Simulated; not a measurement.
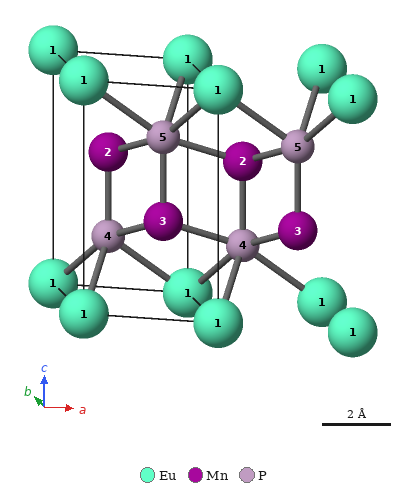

**Figure 1.** The structure (ball-and-stick view of the cell of the calculation, repeated 2 × 1 × 1, seen slightly off an axis; atoms are numbered from 1 in the order of the input). An atom can appear more than once, as a periodic image. Near neighbours in the periodic cell (some may lie outside the picture): Eu has 6 P at 3.02 Å; Mn has 4 P at 2.54 Å; P has 3 Eu at 3.02 Å and 4 Mn at 2.54 Å.

Single-point calculation of EuMn2P2 (part 1 of 2)

System: EuMn2P2 (P-3m1, 5 atoms in the cell).
Method: DFT PBEsol, scalar-relativistic, plane waves, PAW, spin-polarised.

The structure derives from an entry of the Crystallography Open Database. Figures and captions count atoms from 1; the log counts them from 0 in places.

## Output
```
Eu: projections on atomic orbitals take those of the free atom [Kr 4d10] 4f7 5s2 5p6 5d0 6s2, of charge +0.00 (hamiltonian.pseudopotentials.projection_atoms); the dataset's partial waves leave at most 1.0e-3 of an orbital's norm unspanned inside its sphere
Engine: dft, aarch64-unknown-linux-gnu
Pseudopotentials: kind: paw
Pseudopotential: Eu, paw, valence charge 17, recommended cutoff 420 eV (normal), Eu.paw
Pseudopotential: Mn, paw, valence charge 15, recommended cutoff 420 eV (normal), Mn.paw
Pseudopotential: P, paw, valence charge 5, recommended cutoff 420 eV (normal), P.paw
Functional definition: PBEsol
  exchange = pbesol_x
  correlation = pbesol_c
Crystal: 5 atoms, lattice volume = 105.605 Å³
Basis set: ecut = 420 eV, 2033 PW (Γ), exchange–correlation on 60×60×96 points (8 copies of the dense FFT grid, shifted against one another)
Bands: 43, of which v1, the nominal top of the filled ones, is band 29 counted from 1 (28 counted from 0)
Symmetry: 12 space group operations
Space group: P-3m1 (ITA 164), of the structure as read, at distance tolerance 4.7e-5 Å
Magnetic group: BNS 164.85 (UNI 1315), of the structure as read, at distance tolerance 4.7e-5 Å
k-points: 24 of 144
Non-local potential: Eu, projectors of the file, l = 0: 3, l = 1: 2, l = 2: 2, l = 3: 3
Non-local potential: Mn, projectors of the file, l = 0: 3, l = 1: 2, l = 2: 3, l = 3: 1
Non-local potential: P, projectors of the file, l = 0: 2, l = 1: 2, l = 2: 2
PAW form: soft (Blöchl's): semilocal exchange-correlation on the pseudo side does not see the compensation charge
PAW frozen core: Eu, regenerated for the run's functional, and the local potential with it (the file was generated under x = pbe(κ = 0.804, μ = 0.2195149727645171), c = pbe(β = 0.06672455060314922))
PAW frozen core: Mn, regenerated for the run's functional, and the local potential with it (the file was generated under x = pbe(κ = 0.804, μ = 0.2195149727645171), c = pbe(β = 0.06672455060314922))
PAW frozen core: P, regenerated for the run's functional, and the local potential with it (the file was generated under x = pbe(κ = 0.804, μ = 0.2195149727645171), c = pbe(β = 0.06672455060314922))
PAW one-centre angular grid: Eu, 590 points (default); XC on 64 Gauss nodes
PAW one-centre angular grid: Mn, 590 points (default); XC on 64 Gauss nodes
PAW one-centre angular grid: P, 110 points (default); XC on 64 Gauss nodes
Initial density: superposition of atomic densities (chi_scale 0.1, normalization cell)
Starting moments: Σ|m| = 14 μB on 3 of 5 sites
Initial wavefunctions: pseudopotential atomic-orbital guess
Functional: x = pbesol(κ = 0.804, μ = 0.12345679012345678), c = pbesol(β = 0.046)
SCF iter   1: F=—  HF=-17881.742322 eV  |F-HF|=—  |Δ(HF+E_count)|=         —  Δρ=1.92e-1 (↑1.92e-1 ↓1.50e-1)  dr2=2.49e0  dr2_m=2.83e1  M=14.601 μB ∫|m|=14.864 μB  β_m=1.00  ethr=3.10e-3  ⟨swp⟩=6.8  Hψ=8233  notcnv=0
preconditioner: auto → Kerker (q_TF=auto, 2.462 Å⁻¹)  [metal: Δε(μ)=0.005 eV  Ē_g=8.146 eV  σ=0.100 eV  W_gap=0.03  n_scr=22 (ndim 8)  ℏωp=22.6 eV  f_vac=0.000  D(μ)=10.05/eV (n_scr^D=134)]
spin=Collinear: Kerker preconditioning applied to the charge; magnetization (m = ρ↑ − ρ↓) channel mixes plain (no charge-response kernel on spin).
SCF iter   2: F=—  HF=-17875.374055 eV  |F-HF|=—  |Δ(HF+E_count)|=    6.37e0  Δρ=7.57e-2 (↑7.57e-2 ↓3.35e-2)  dr2=1.41e1  dr2_m=1.02e0  M=12.771 μB ∫|m|=13.136 μB  β_m=0.30  ethr=3.10e-3  ⟨swp⟩=3.1  Hψ=4840  notcnv=0  defer=131
SCF iter   3: F=—  HF=-17879.915824 eV  |F-HF|=—  |Δ(HF+E_count)|=    4.54e0  Δρ=5.40e-2 (↑5.40e-2 ↓1.90e-2)  dr2=2.36e0  dr2_m=1.09e0  M=14.527 μB ∫|m|=14.911 μB  β_m=1.00  ethr=3.10e-3  ⟨swp⟩=2.9  Hψ=3676  notcnv=0  defer=136
SCF iter   4: F=—  HF=-17881.688631 eV  |F-HF|=—  |Δ(HF+E_count)|=    1.77e0  Δρ=2.17e-2 (↑2.17e-2 ↓7.14e-3)  dr2=8.66e-1  dr2_m=8.69e-2  M=14.434 μB ∫|m|=14.863 μB  β_m=1.00  ethr=3.10e-3  ⟨swp⟩=2.7  Hψ=3070  notcnv=0  defer=133
SCF iter   5: F=—  HF=-17883.072313 eV  |F-HF|=—  |Δ(HF+E_count)|=    1.38e0  Δρ=5.67e-3 (↑5.67e-3 ↓4.48e-3)  dr2=1.91e-2  dr2_m=2.10e-2  M=14.071 μB ∫|m|=14.530 μB  β_m=0.30  ethr=1.52e-3  ⟨swp⟩=2.6  Hψ=3845  notcnv=0  defer=130
SCF iter   6: F=—  HF=-17883.804462 eV  |F-HF|=—  |Δ(HF+E_count)|=   7.32e-1  Δρ=2.10e-2 (↑2.10e-2 ↓7.75e-3)  dr2=9.42e-1  dr2_m=7.93e-2  M=14.495 μB ∫|m|=14.937 μB  β_m=1.00  ethr=3.34e-5  ⟨swp⟩=2.6  Hψ=3852  notcnv=0  defer=130
SCF iter   7: F=—  HF=-17884.132488 eV  |F-HF|=—  |Δ(HF+E_count)|=   3.28e-1  Δρ=1.54e-2 (↑1.54e-2 ↓4.93e-3)  dr2=4.84e-1  dr2_m=4.36e-2  M=14.472 μB ∫|m|=14.913 μB  β_m=1.00  ethr=3.34e-5  ⟨swp⟩=2.5  Hψ=3595  notcnv=0  defer=127
SCF iter   8: F=—  HF=-17884.231865 eV  |F-HF|=—  |Δ(HF+E_count)|=   9.94e-2  Δρ=3.69e-3 (↑3.69e-3 ↓2.00e-3)  dr2=3.36e-2  dr2_m=3.46e-3  M=14.288 μB ∫|m|=14.731 μB  β_m=0.30  ethr=3.34e-5  ⟨swp⟩=2.5  Hψ=3781  notcnv=0  defer=123
SCF iter   9: F=—  HF=-17884.274480 eV  |F-HF|=—  |Δ(HF+E_count)|=   4.26e-2  Δρ=1.27e-2 (↑1.27e-2 ↓4.98e-3)  dr2=2.04e-1  dr2_m=5.31e-2  M=14.018 μB ∫|m|=14.461 μB  β_m=0.30  ethr=3.34e-5  ⟨swp⟩=2.3  Hψ=2953  notcnv=0  defer=121
SCF iter  10: F=—  HF=-17884.286687 eV  |F-HF|=—  |Δ(HF+E_count)|=   1.22e-2  Δρ=4.45e-3 (↑4.45e-3 ↓2.85e-3)  dr2=3.76e-2  dr2_m=6.92e-3  M=14.083 μB ∫|m|=14.531 μB  β_m=1.00  ethr=3.34e-5  ⟨swp⟩=1.8  Hψ=2745  notcnv=0  defer=117
SCF iter  11: F=—  HF=-17884.300287 eV  |F-HF|=—  |Δ(HF+E_count)|=   1.36e-2  Δρ=2.73e-3 (↑1.92e-3 ↓2.73e-3)  dr2=3.08e-2  dr2_m=5.07e-4  M=14.035 μB ∫|m|=14.488 μB  β_m=0.30  ethr=3.34e-5  ⟨swp⟩=1.5  Hψ=2245  notcnv=0  defer=115
SCF iter  12: F=—  HF=-17884.302038 eV  |F-HF|=—  |Δ(HF+E_count)|=   1.75e-3  Δρ=2.66e-3 (↑1.73e-3 ↓2.66e-3)  dr2=2.77e-2  dr2_m=5.66e-4  M=14.023 μB ∫|m|=14.478 μB  β_m=0.30  ethr=3.34e-5  ⟨swp⟩=1.0  Hψ=1998  notcnv=0  defer=116
Mixer restart at iter 12: flushing history
spin-set hold released at iteration 12 (site moments contracting): the magnetisation degrees of freedom join the quasi-Newton model from the next iteration; the mixer history was flushed
SCF iter  13: F=—  HF=-17884.307564 eV  |F-HF|=—  |Δ(HF+E_count)|=   5.53e-3  Δρ=9.83e-3 (↑9.83e-3 ↓2.86e-3)  dr2=1.06e-1  dr2_m=3.06e-2  M=14.207 μB ∫|m|=14.662 μB  β_m=0.10  ethr=3.34e-5  ⟨swp⟩=2.2  Hψ=2444  notcnv=0  defer=116  recentre
SCF iter  14: F=—  HF=-17884.302233 eV  |F-HF|=—  |Δ(HF+E_count)|=   5.33e-3  Δρ=2.21e-3 (↑9.78e-4 ↓2.21e-3)  dr2=1.49e-2  dr2_m=5.70e-4  M=14.037 μB ∫|m|=14.493 μB  β_m=0.05  ethr=3.34e-5  ⟨swp⟩=2.2  Hψ=2469  notcnv=0  defer=116
SCF iter  15: F=—  HF=-17884.302500 eV  |F-HF|=—  |Δ(HF+E_count)|=   2.67e-4  Δρ=1.51e-3 (↑8.95e-4 ↓1.51e-3)  dr2=1.34e-3  dr2_m=1.31e-3  M=14.066 μB ∫|m|=14.523 μB  β_m=0.21  ethr=2.62e-5  ⟨swp⟩=1.0  Hψ=2193  notcnv=0  defer=116
SCF iter  16: F=—  HF=-17884.303121 eV  |F-HF|=—  |Δ(HF+E_count)|=   6.22e-4  Δρ=9.27e-4 (↑4.39e-4 ↓9.27e-4)  dr2=1.03e-3  dr2_m=3.69e-4  M=14.059 μB ∫|m|=14.517 μB  β_m=0.75  ethr=2.34e-6  ⟨swp⟩=1.3  Hψ=1985  notcnv=0  defer=116
SCF iter  17: F=—  HF=-17884.303508 eV  |F-HF|=—  |Δ(HF+E_count)|=   3.87e-4  Δρ=6.20e-4 (↑4.58e-4 ↓6.20e-4)  dr2=8.19e-4  dr2_m=1.81e-4  M=14.042 μB ∫|m|=14.504 μB  β_m=0.87  ethr=1.81e-6  ⟨swp⟩=2.2  Hψ=2800  notcnv=0  defer=116
SCF iter  18: F=—  HF=-17884.303652 eV  |F-HF|=—  |Δ(HF+E_count)|=   1.44e-4  Δρ=1.37e-3 (↑1.37e-3 ↓3.45e-4)  dr2=1.97e-3  dr2_m=5.55e-4  M=14.023 μB ∫|m|=14.485 μB  β_m=0.64  ethr=1.44e-6  ⟨swp⟩=2.0  Hψ=2428  notcnv=0  defer=116  recentre
SCF iter  19: F=—  HF=-17884.303580 eV  |F-HF|=—  |Δ(HF+E_count)|=   7.24e-5  Δρ=4.83e-4 (↑4.83e-4 ↓3.49e-4)  dr2=5.25e-4  dr2_m=9.11e-5  M=14.012 μB ∫|m|=14.478 μB  β_m=0.90  ethr=1.44e-6  ⟨swp⟩=2.4  Hψ=2562  notcnv=0  defer=116
SCF iter  20: F=—  HF=-17884.303608 eV  |F-HF|=—  |Δ(HF+E_count)|=   2.86e-5  Δρ=6.05e-4 (↑6.05e-4 ↓1.83e-4)  dr2=5.95e-4  dr2_m=9.04e-5  M=13.988 μB ∫|m|=14.457 μB  β_m=0.77  ethr=9.21e-7  ⟨swp⟩=1.3  Hψ=2016  notcnv=0  defer=116
SCF iter  21: F=—  HF=-17884.303590 eV  |F-HF|=—  |Δ(HF+E_count)|=   1.80e-5  Δρ=5.38e-5 (↑5.38e-5 ↓1.40e-5)  dr2=5.77e-6  dr2_m=7.00e-7  M=13.996 μB ∫|m|=14.465 μB  β_m=0.67  ethr=9.21e-7  ⟨swp⟩=1.1  Hψ=1952  notcnv=0  defer=116
SCF iter  22: F=—  HF=-17884.303588 eV  |F-HF|=—  |Δ(HF+E_count)|=   2.33e-6  Δρ=1.26e-5 (↑1.26e-5 ↓4.81e-6)  dr2=2.54e-7  dr2_m=4.23e-8  M=13.998 μB ∫|m|=14.467 μB  β_m=0.83  ethr=1.01e-8  ⟨swp⟩=1.7  Hψ=2117  notcnv=0  defer=116
SCF iter  23: F=—  HF=-17884.303588 eV  |F-HF|=—  |Δ(HF+E_count)|=   4.50e-8  Δρ=2.23e-5 (↑2.23e-5 ↓9.32e-6)  dr2=1.02e-6  dr2_m=1.23e-7  M=13.997 μB ∫|m|=14.466 μB  β_m=0.83  ethr=4.46e-10  ⟨swp⟩=2.0  Hψ=2772  notcnv=0  defer=116
iter 24 met the thresholds in force, and the SCF goes on: an eigenvalue changes by 1.64 meV, over its tolerance of 0.50 meV (output.eigenvalues, Limitations)
SCF iter  24: F=-17884.303588 eV  HF=-17884.303588 eV  |F-HF|=8.42e-8  |Δ(HF+E_count)|=   2.96e-8  Δρ=6.83e-6 (↑6.83e-6 ↓2.19e-6)  dr2=8.71e-8  dr2_m=1.15e-8  M=13.997 μB ∫|m|=14.466 μB  β_m=0.92  ethr=1.75e-10  ⟨swp⟩=10.9  Hψ=9605  notcnv=0
iter 25 met the thresholds in force, and the SCF goes on: an eigenvalue changes by 0.53 meV, over its tolerance of 0.50 meV (output.eigenvalues, Limitations)
SCF iter  25: F=-17884.303588 eV  HF=-17884.303588 eV  |F-HF|=8.63e-9  |Δ(HF+E_count)|=   2.24e-9  Δρ=1.82e-6 (↑1.82e-6 ↓8.55e-7)  dr2=8.31e-9  dr2_m=7.83e-10  M=13.997 μB ∫|m|=14.466 μB  β_m=1.00  ethr=1.53e-10  ⟨swp⟩=2.3  Hψ=5084  notcnv=0
Mixer restart at iter 25: flushing history
SCF iter  26: F=-17884.303580 eV  HF=-17884.303588 eV  |F-HF|=7.92e-6  |Δ(HF+E_count)|=   2.52e-7  Δρ=6.12e-5 (↑6.12e-5 ↓2.50e-5)  dr2=7.76e-6  dr2_m=9.44e-7  M=13.998 μB ∫|m|=14.467 μB  β_m=1.00  ethr=1.46e-11  ⟨swp⟩=2.5  Hψ=3299  notcnv=0  κ⁻¹=1.0e0(r=1)
SCF iter  27: F=-17884.303588 eV  HF=-17884.303588 eV  |F-HF|=2.62e-9  |Δ(HF+E_count)|=   2.53e-7  Δρ=6.76e-7 (↑5.39e-7 ↓6.76e-7)  dr2=2.78e-9  dr2_m=9.28e-11  M=13.997 μB ∫|m|=14.466 μB  ethr=1.46e-11  ⟨swp⟩=2.2  Hψ=6662  notcnv=0
SCF 1 converged in 27 iterations: F = -17884.303588 eV  dr2 = 2.78e-9
  greatest PAW one-centre occupation: 1.002 electrons in one spin orbital (limit 2), on the Mn atom at site 2 (counted from 0), in its partial waves of l = 1
```

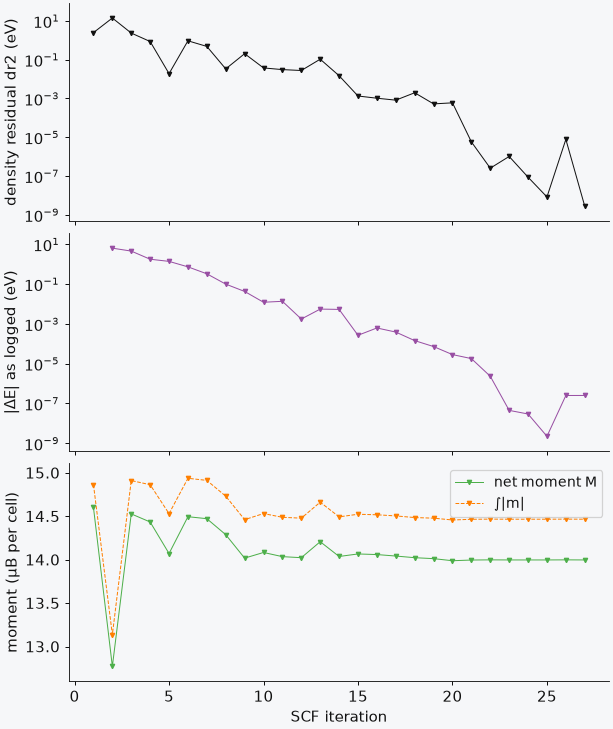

**Figure 2.** Convergence of the self-consistent field: density residual dr2, size of the energy change and magnetic moment against the SCF iteration. The residual falls unevenly and jumps up by a factor of two or more 7 times on the way down. The net moment goes from 14.6 to 14.0 μB per cell.

The PBEsol single point behind this (5 atoms in its input) took 5.7 s on 8 threads of Arm Neoverse V1, with a peak memory of 0.7 GiB. Launch command: `dft run input.yaml --threads 8 --pin off --max-ram 14336MiB --backend cpu --events-out ev --progress --plain --runs-dir out`. The host was shared, so the time is rough. The program was a development build.
